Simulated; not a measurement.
# AlH$_{3}$O$_{3}$: single-point calculation

System: AlH$_{3}$O$_{3}$.
Method: RKS SPW92 (LDA)/def2-TZVPP.

The geometry comes from this level: PBE0-D4/def2-TZVP.

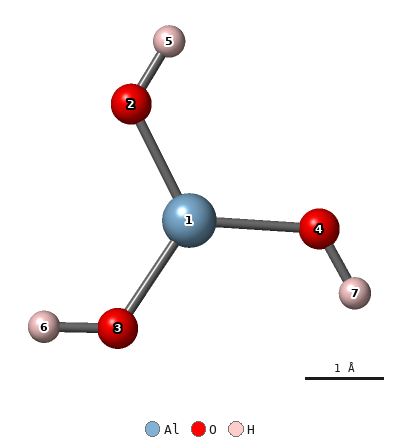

**Figure 1.** The structure as given in the input (ball-and-stick view, seen on its broad side; atoms are numbered from 1 in the order of the input). Sticks mark near contacts. Bond lengths as drawn: Al–O 1.69 Å and H–O 0.96 Å.

**Results in brief**

| quantity | value |
| --- | --- |
| outcome | converged |
| total energy | −12722.1093 eV |
| SCF solution under orbital rotations | stable |
| hardware | 8 threads of Arm Neoverse V2, 23 GiB of memory available, shared host |
| peak memory | 0.51 GiB |

**The input**
```yaml
crystal:
  periodic: [false, false, false]
  atoms:
    - {symbol: Al, position_ang: [0.948607, -0.000425, 0.028729]}
    - {symbol: O, position_ang: [0.667966, 1.664880, 0.044334]}
    - {symbol: O, position_ang: [1.086027, -0.847218, 1.483490]}
    - {symbol: O, position_ang: [1.091849, -0.818850, -1.441606]}
    - {symbol: H, position_ang: [0.584624, 2.178010, -0.757388]}
    - {symbol: H, position_ang: [1.011145, -0.419202, 2.334494]}
    - {symbol: H, position_ang: [1.250721, -1.759764, -1.491066]}
basis:
  gaussian: {orbitals: def2-TZVPP}
hamiltonian: {xc: lda}
```

Launched with:
```bash
dft run in.yaml --threads 8 --pin off --events-out ev --progress --plain --max-ram 19148MiB
```

**Log**
```
Functional definition: SPW92
  name "SPW92"
  cite "Dirac, Proc. Camb. Phil. Soc. 26, 376 (1930) doi:10.1017/S0305004100016108"
  cite "Slater, Phys. Rev. 81, 385 (1951) doi:10.1103/PhysRev.81.385"
  cite "Perdew & Wang, Phys. Rev. B 45, 13244 (1992) doi:10.1103/PhysRevB.45.13244"
  exchange = slater_x
  correlation = pw_c
899 factors; their error is unknown
mean field evaluation 1: about -12702.1670 eV, gradient 1.1e2 eV
mean field evaluation 2: about -12614.0614 eV, gradient 2.3e2 eV
mean field evaluation 4: about -12722.0741 eV, gradient 4.5e0 eV
mean field evaluation 8: about -12722.1153 eV, gradient 9.0e-2 eV
mean field evaluation 16: about -12722.1092 eV, gradient 1.9e-5 eV
mean field -12722.10922692 eV, -467.5288907341 hartree, gradient 1.9e-5 eV, S^2 0.000000; 0 other end points of the search recorded, 0 dependent functions left out
reference -12722.10926509 eV, -467.5288921368 hartree; 20, 20 occupied and 157, 157 virtual orbitals, 899 factors
Total energy: -12722.10926509 eV, -467.5288921368 hartree
```

Run time: the run behind this (7 atoms in its input) took 0.4 s (wall time) on 8 threads of Arm Neoverse V2. The machine was shared with other jobs. The program was a development build.
